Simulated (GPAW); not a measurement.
**Cost against accuracy in the optics of ZnO (zincite)**

How far do the settings move the optical read-outs of ZnO (zincite)?

Main program and level: GPAW 26.7.0; DFT, LDA, plane-wave PAW (GPAW data sets), scalar-relativistic, RPA, optical limit.

### Step 1. The structure

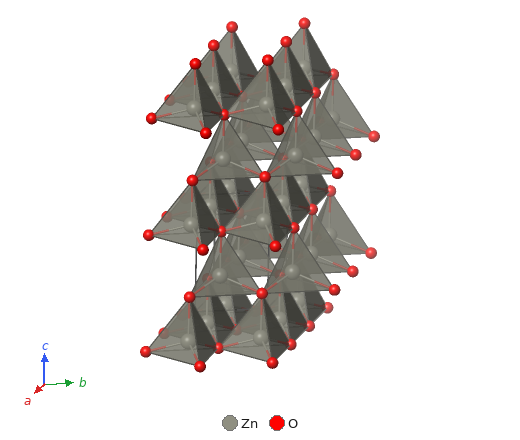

The starting structure, seen slightly off an axis (zinc grey, oxygen red). 3×2×2 cells are drawn. Some periodic images of atoms are drawn too.

### Step 2. Ground state

First the ground state: is it a metal or has it a gap?

This step: DFT, LDA, plane-wave PAW (GPAW data sets), scalar-relativistic, ground state (GPAW 26.7.0).

gs.py reads:

```python
from ase import Atoms
from ase.dft.bandgap import bandgap
from gpaw import GPAW, PW, FermiDirac

atoms = Atoms(['Zn', 'Zn', 'O', 'O'],
              cell=[[3.249307999988, 0.000000000000, 0.000000000000],
                    [-1.624653999994, 2.813983272710, 0.000000000000],
                    [0.000000000000, 0.000000000000, 5.205709000000]],
              scaled_positions=[[0.666666666667, 0.333333333333, 0.000000000000],
                                [0.333333333333, 0.666666666667, 0.500000000000],
                                [0.333333333333, 0.666666666667, 0.879010000000],
                                [0.666666666667, 0.333333333333, 0.379010000000]],
              pbc=[True, True, True])
atoms.calc = GPAW(mode=PW(400), xc='LDA', kpts={'size': (9, 9, 5), 'gamma': True},
                  occupations=FermiDirac(0.05), maxiter=150, txt='gs.txt')
print('energy (eV)', atoms.get_potential_energy())
print('Fermi level (eV)', atoms.calc.get_fermi_level())
print('valence electrons', atoms.calc.get_number_of_electrons())
print('gap (eV)', bandgap(atoms.calc, output=None)[0])
print('direct gap (eV)', bandgap(atoms.calc, direct=True, output=None)[0])
atoms.calc.write('gs.gpw')
```

Run with:

```
OMP_NUM_THREADS=1 python gs.py
```

Numbers of over 12 decimals in the logs are rounded to 6 here.

The program printed:

```text
__  _  _
 | _ |_)|_||  |
 |__||  | ||/\| - 26.7.0

Versions:
  Python: 3.12.14
  ASE:    3.29.0
  Numpy:  2.5.5
  Scipy:  1.18.1
  Libxc:  7.0.0

Input parameters:
  mode=PW(ecut=400.0),
  kpts=MonkhorstPack(size=(9, 9, 5), gamma=True),
  maxiter=150,
  occupations=Occupations(name='fermi-dirac', width=0.05, fixmagmom=False),
  xc=XC(name='LDA')

Diagonalizing LCAO Hamiltonian
Converting LCAO to pw mode

        O

[...]
|         10 |        -0.844 |     2.000 |
|         11 |        -0.844 |     2.000 |
[...]
|         24 |        17.418 |     0.000 |
|         25 |        17.418 |     0.000 |

Gap: 0.571 eV
Transition (v -> c):
  (s=0, k=0, n=17, [0.00, 0.00, 0.00]) -> (s=0, k=0, n=18, [0.00, 0.00, 0.00])
No difference between direct/indirect transitions

--- standard output ---
energy (eV) -18.001717
Fermi level (eV) 3.864896
valence electrons 36.0
gap (eV) 0.571223
direct gap (eV) 0.571223
[key lines of the parts left out:]
Converged in 9 steps
Free energy:     -18.001731
dipole moment: (-0.000028, 0.000017, -8.230705)  # |e|*Ang
```

Run time: 16 s. Hardware: 1 thread of Arm Neoverse V2, shared host; peak memory 0.15 GiB.

Read-outs, printed or worked out from the files:

- energy: -18.00 eV
- Fermi energy: 3.865 eV
- gap on the k-mesh: 0.5712 eV
- direct gap on the mesh: 0.5712 eV
- electrons: 36

There is a gap, 0.57 eV on this mesh (points off the mesh can give less), so no carriers' term is needed.

### Step 3. Bands for the response

The response needs many more empty bands than the density does.

This step: DFT, LDA, plane-wave PAW (GPAW data sets), scalar-relativistic, bands at fixed density (GPAW 26.7.0).

nscf.py reads:

```python
from ase.dft.bandgap import bandgap
from gpaw import GPAW, FermiDirac

calc = GPAW('gs.gpw').fixed_density(kpts={'size': (12, 12, 6), 'gamma': True}, nbands=49, convergence={'bands': 43},
                                    occupations=FermiDirac(0.001), txt='nscf.txt')
print('gap (eV)', bandgap(calc, output=None)[0])
print('direct gap (eV)', bandgap(calc, direct=True, output=None)[0])
print('top band over the Fermi level (eV)', min(calc.get_eigenvalues(kpt=k)[42] for k in range(len(calc.get_ibz_k_points()))) - calc.get_fermi_level())
calc.write('full.gpw', mode='all')
```

Run with:

```
OMP_NUM_THREADS=1 python nscf.py
```

The program printed:

```text
Diagonalizing LCAO Hamiltonian
Converting LCAO to pw mode
convergence criteria:
- Maximum integral of absolute [eigenst]ate change: 4e-08 eV^2 / valence electron
maximum number of iterations: 150

SCF iterations
|iter     |      energy | eigst |  dens |
|iter:   1||             | +3.37 |       |
|iter:   2||             | +2.33 |       |
|iter:   3||             | +1.74 |       |
[...]
|iter:  15||             | -6.60 |       |
|iter:  16||             | -7.19 |       |
|iter:  17||             | -7.67c|       |
SCF steps: 17
  __  _  _
 | _ |_)|_||  |
 |__||  | ||/\| - 26.7.0

Versions:
  Python: 3.12.14
  ASE:    3.29.0
  Numpy:  2.5.5
  Scipy:  1.18.1
  Libxc:  7.0.0

Input parameters:
  mode=PW(ecut=400.0),
  convergence={'bands': 43},
  gpts=array([15, 15, 25]),
  kpts=MonkhorstPack(size=(12, 12, 6), gamma=True),
  maxiter=150,
  nbands=49,
  occupations=Occupations(name='fermi-dirac', width=0.001, fixmagmom=False),
  parallel={},
  xc=XC(name='LDA')

--- standard output ---
gap (eV) 0.571223
direct gap (eV) 0.571223
top band over the Fermi level (eV) 31.207886
```

Elapsed: 90 s, on 1 thread; peak memory 0.23 GiB.

### Step 4. Dielectric function, RPA

Local fields let the induced charge screen the field inside the cell, which as a rule lowers ε, most along directions where the density is uneven.

This step: DFT, LDA, plane-wave PAW (GPAW data sets), scalar-relativistic, RPA, optical limit (GPAW 26.7.0).

df.py reads:

```python
from gpaw.response.df import DielectricFunction

df = DielectricFunction('full.gpw', frequencies={'type': 'nonlinear', 'domega0': 0.03, 'omega2': 8},
                        ecut=30,
                        eta=0.15,
                        nbands=43,
                        txt='df.txt')
for direction in ['x', 'z']:
    df.get_dielectric_function(xc='RPA', direction=direction, filename=f'df_{direction}.csv')
```

Run with:

```
OMP_NUM_THREADS=1 python df.py
```

The program printed:

```text
Using integrator: PointIntegrator
NonLinearFrequencyDescriptor(from 0.000 to 55.235 eV, 478 points)
Nonperiodic BCs:  [False False False]
Using integrator: PointIntegrator
NonLinearFrequencyDescriptor(from 0.000 to 55.235 eV, 478 points)
Nonperiodic BCs:  [False False False]

Calculating chi0 body with:
    Ground state adapter containing:
    Number of spins: 1
    Number of kpoints: 864
    Number of irreducible kpoints: 100
    Number of completely occupied states: 18
    Number of partially occupied states: 18

    Linear response parametrization:
    q_c: [0.0, 0.0, 0.0]
[...]
Calculating chi0 optical extensions with:
    Ground state adapter containing:
    Number of spins: 1
    Number of kpoints: 864
    Number of irreducible kpoints: 100
    Number of completely occupied states: 18
    Number of partially occupied states: 18

    Linear response parametrization:
    Number of frequency points: 478
    Planewave cutoff: 30.0
    Number of bands: 43
    Number of planewaves: 23
    Broadening (eta): 0.15
Integrating chi0 head and wings.

Symmetries of q_c:
    Direct symmetries (Uq -> q): 6
    Indirect symmetries (TUq -> q): 6
In total 12 allowed symmetries.

100 groups of equivalent kpoints. 88.425926% reduction.

Integral kind: spectral function wings
```

Wall time 11 s (1 thread); peak memory 0.23 GiB.

Read-outs, printed or worked out from the files:

```
electronic dielectric constant ε∞, mean over x, y and z (by symmetry where fewer were run) : 7.159
centre of weight of the strongest loss peak in the window                                  : 20.31 eV
```

The Im ε has structure finer than the step of the table below, so its rows give means over 1 eV, whole bins alone (the curve runs from 0 to 25.0 eV). Peaks (eV: height): E ∥ x 0.6: 3.53, 1.3: 2.72, 1.8: 2.77, 3.5: 2.23, 4.6: 2.13, 6.9: 3.06, 10.4: 4.03; E ∥ z 0.6: 3.90, 1.3: 3.60, 5.9: 3.14, 6.8: 4.09, 8.1: 2.66, 10.7: 3.64, 11.9: 4.20.

Sum at mesh points, not converged in k; values under the direct gap are tails of Lorentzian lines. Table of Im ε by photon energy; means over each step:

```csv
photon energy (eV),E ∥ x,E ∥ z
1,2.03,2.34
2,1.96,2.08
3,1.77,1.88
4,1.68,1.79
5,1.89,1.88
6,2.58,2.58
7,2.64,3.06
8,2.10,2.29
9,2.39,2.42
10,3.68,2.38
11,3.46,3.17
12,3.19,3.87
13,3.03,3.69
14,2.78,2.98
15,1.75,1.55
16,1.26,1.28
17,0.997,1.05
18,0.929,0.931
19,0.652,0.629
20,0.513,0.500
21,0.480,0.447
22,0.457,0.390
23,0.409,0.330
24,0.359,0.333
```

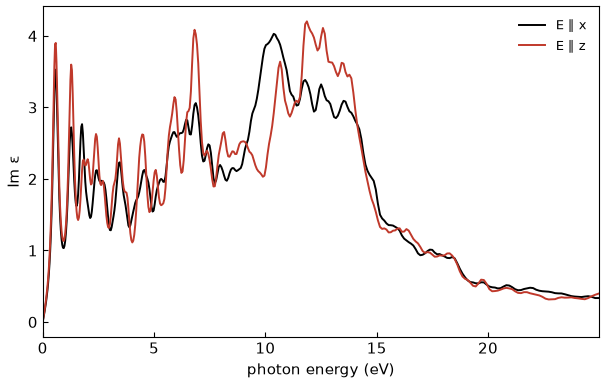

Im ε against photon energy.

### Step 5. Local-field cutoff, 130 eV

The size of the dielectric matrix is changed.

df.py reads:

```python
from gpaw.response.df import DielectricFunction

df = DielectricFunction('full.gpw', frequencies={'type': 'nonlinear', 'domega0': 0.03, 'omega2': 8},
                        ecut=130,
                        eta=0.15,
                        nbands=43,
                        txt='df.txt')
for direction in ['z']:
    df.get_dielectric_function(xc='RPA', direction=direction, filename=f'df_{direction}.csv')
```

Run with:

```
OMP_NUM_THREADS=1 python df.py
```

The program printed:

```text
Using integrator: PointIntegrator
NonLinearFrequencyDescriptor(from 0.000 to 55.235 eV, 478 points)
Nonperiodic BCs:  [False False False]
Using integrator: PointIntegrator
NonLinearFrequencyDescriptor(from 0.000 to 55.235 eV, 478 points)
Nonperiodic BCs:  [False False False]

Calculating chi0 body with:
    Ground state adapter containing:
    Number of spins: 1
    Number of kpoints: 864
    Number of irreducible kpoints: 100
    Number of completely occupied states: 18
    Number of partially occupied states: 18

    Linear response parametrization:
    q_c: [0.0, 0.0, 0.0]
[...]
Calculating chi0 optical extensions with:
    Ground state adapter containing:
    Number of spins: 1
    Number of kpoints: 864
    Number of irreducible kpoints: 100
    Number of completely occupied states: 18
    Number of partially occupied states: 18

    Linear response parametrization:
    Number of frequency points: 478
    Planewave cutoff: 130.0
    Number of bands: 43
    Number of planewaves: 147
    Broadening (eta): 0.15
Integrating chi0 head and wings.

Symmetries of q_c:
    Direct symmetries (Uq -> q): 6
    Indirect symmetries (TUq -> q): 6
In total 12 allowed symmetries.

100 groups of equivalent kpoints. 88.425926% reduction.

Integral kind: spectral function wings
```

Wall time 16 s (1 thread); peak memory 0.69 GiB.

Numbers from this step:

- centre of weight of the main loss peak, E along z: 20.37 eV
- electronic dielectric constant ε∞ along z: 7.273

The Im ε has structure finer than the step of the table below, so its rows give means over 1 eV, whole bins alone (the curve runs from 0 to 25.0 eV). Peaks (eV: height): base run 0.6: 3.90, 1.3: 3.60, 5.9: 3.14, 6.8: 4.09, 8.1: 2.66, 10.7: 3.64, 11.9: 4.20; local-field cutoff, 130 eV 0.6: 3.83, 1.3: 3.47, 6.0: 3.05, 6.9: 4.09, 8.1: 2.74, 10.7: 3.58, 11.9: 4.13.

The runs together. The Im ε by photon energy; means over each step:

```csv
photon energy (eV),base run,"local-field cutoff, 130 eV"
1,2.34,2.27
2,2.08,1.98
3,1.88,1.78
4,1.79,1.69
5,1.88,1.80
6,2.58,2.49
7,3.06,3.11
8,2.29,2.35
9,2.42,2.47
10,2.38,2.38
11,3.17,3.14
12,3.87,3.82
13,3.69,3.70
14,2.98,2.98
15,1.55,1.54
16,1.28,1.27
17,1.05,1.06
18,0.931,0.935
19,0.629,0.637
20,0.500,0.502
21,0.447,0.446
22,0.390,0.391
23,0.330,0.330
24,0.333,0.334
```

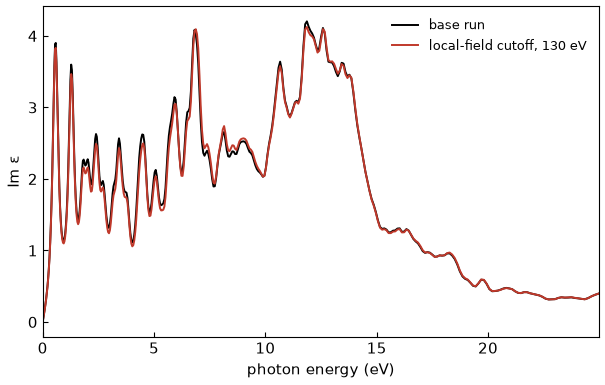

Im ε, plotted against photon energy.

ε∞ along z goes from 7.42 to 7.27, at about the same cost with the bands' step included (this step alone took 16 s, against 11 s). The two runs hold different numbers of directions, so their times don't compare closely.

### Step 6. Fewer bands

Against step 4, at the same geometry, the band count changes.

How many empty bands does the window need?

df.py reads:

```python
from gpaw.response.df import DielectricFunction

df = DielectricFunction('full.gpw', frequencies={'type': 'nonlinear', 'domega0': 0.03, 'omega2': 8},
                        ecut=30,
                        eta=0.15,
                        nbands=26,
                        txt='df.txt')
for direction in ['x']:
    df.get_dielectric_function(xc='RPA', direction=direction, filename=f'df_{direction}.csv')
```

Run with:

```
OMP_NUM_THREADS=1 python df.py
```

The program printed:

```text
Using integrator: PointIntegrator
NonLinearFrequencyDescriptor(from 0.000 to 33.644 eV, 410 points)
Nonperiodic BCs:  [False False False]
Using integrator: PointIntegrator
NonLinearFrequencyDescriptor(from 0.000 to 33.644 eV, 410 points)
Nonperiodic BCs:  [False False False]

Calculating chi0 body with:
    Ground state adapter containing:
    Number of spins: 1
    Number of kpoints: 864
    Number of irreducible kpoints: 100
    Number of completely occupied states: 18
    Number of partially occupied states: 18

    Linear response parametrization:
    q_c: [0.0, 0.0, 0.0]
[...]
Calculating chi0 optical extensions with:
    Ground state adapter containing:
    Number of spins: 1
    Number of kpoints: 864
    Number of irreducible kpoints: 100
    Number of completely occupied states: 18
    Number of partially occupied states: 18

    Linear response parametrization:
    Number of frequency points: 410
    Planewave cutoff: 30.0
    Number of bands: 26
    Number of planewaves: 23
    Broadening (eta): 0.15
Integrating chi0 head and wings.

Symmetries of q_c:
    Direct symmetries (Uq -> q): 6
    Indirect symmetries (TUq -> q): 6
In total 12 allowed symmetries.

100 groups of equivalent kpoints. 88.425926% reduction.

Integral kind: spectral function wings
```

The job ended after 5.6 s (1 thread; peak memory 0.23 GiB).

This step gave:

```
electronic dielectric constant ε∞ along x : 6.881
```

The runs together. Im ε against photon energy; read off at these points:

```csv
photon energy (eV),base run,fewer bands
0.0,0,0
0.6,3.44,3.43
1.0,1.11,1.11
2.0,1.70,1.69
3.0,1.31,1.31
4.0,1.45,1.44
5.0,1.59,1.59
6.0,2.60,2.60
6.9,3.03,3.05
7.0,2.84,2.86
8.0,2.18,2.20
9.0,2.28,2.30
10.0,3.85,3.90
10.4,4.03,4.10
11.0,3.43,3.53
11.8,3.38,-
12.0,3.21,-
12.5,3.32,-
13.0,2.95,-
14.0,2.84,-
15.0,1.77,-
16.0,1.29,-
17.0,0.936,-
18.0,0.924,-
19.0,0.613,-
20.0,0.509,-
21.0,0.502,-
22.0,0.475,-
23.0,0.404,-
24.0,0.353,-
```

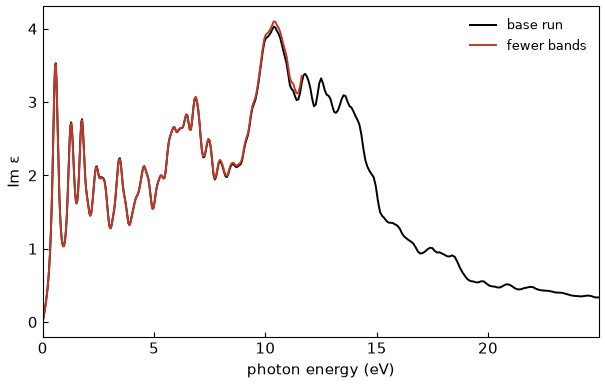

Im ε against photon energy.

ε∞ along x goes from 7.03 to 6.88, at about the same cost with the bands' step included (this step alone took 5.6 s, against 11 s). The two runs hold different numbers of directions, so their times don't compare closely.

### Step 7. A changed input

In this try the input is made faulty on purpose, to show what that does.

Edit df.py of step 6 so:

```diff
@@ -5,3 +5,3 @@
                         eta=0.15,
-                        nbands=26,
+                        nbands=103,
                         txt='df.txt')
```

Run with:

```
OMP_NUM_THREADS=1 python df.py
```

The program printed:

```text

--- standard output ---
[traceback left out]
AssertionError: (103, 49)
```

The job ended after 0.81 s (1 thread; peak memory 0.12 GiB).

The run ended with an error.

The fault put into the input: more bands than the ground-state file holds.

The base run's input doesn't have this fault.

### Step 8. Scissors of 2 eV

The gap is opened by hand; the transitions move up and the static response falls.

Edit df.py of step 7 so:

```diff
@@ -5,3 +5,4 @@
                         eta=0.15,
-                        nbands=103,
+                        nbands=43,
+                        eshift=2,
                         txt='df.txt')
```

Run with:

```
OMP_NUM_THREADS=1 python df.py
```

The program printed:

```text
Using integrator: PointIntegrator
NonLinearFrequencyDescriptor(from 0.000 to 55.235 eV, 478 points)
Nonperiodic BCs:  [False False False]
Using integrator: PointIntegrator
NonLinearFrequencyDescriptor(from 0.000 to 55.235 eV, 478 points)
Nonperiodic BCs:  [False False False]

Calculating chi0 body with:
    Ground state adapter containing:
    Number of spins: 1
    Number of kpoints: 864
    Number of irreducible kpoints: 100
    Number of completely occupied states: 18
    Number of partially occupied states: 18

    Linear response parametrization:
    q_c: [0.0, 0.0, 0.0]
[...]
Calculating chi0 optical extensions with:
    Ground state adapter containing:
    Number of spins: 1
    Number of kpoints: 864
    Number of irreducible kpoints: 100
    Number of completely occupied states: 18
    Number of partially occupied states: 18

    Linear response parametrization:
    Number of frequency points: 478
    Planewave cutoff: 30.0
    Number of bands: 43
    Number of planewaves: 23
    Broadening (eta): 0.15
Integrating chi0 head and wings.

Symmetries of q_c:
    Direct symmetries (Uq -> q): 6
    Indirect symmetries (TUq -> q): 6
In total 12 allowed symmetries.

100 groups of equivalent kpoints. 88.425926% reduction.

Integral kind: spectral function wings
```

It took 11 s on 1 thread; peak memory 0.23 GiB.

This step gave:

* electronic dielectric constant ε∞ along x: 4.351
* main peak of Im epsilon, first axis: 12.41 eV

(Part 1 of 2 ends here.)

[Machine, clock and banner lines and Python warnings are left out of the logs.]

[Logs are printed without paths, hosts, clocks, repeated set-up lines and the standing remarks that a program may print on its own settings, such as how far it seeks lower states.]

[Hosts, paths, dates, database ids (printed as entryN), source tags and the programs' standing remarks are cut or masked in the printed files.]
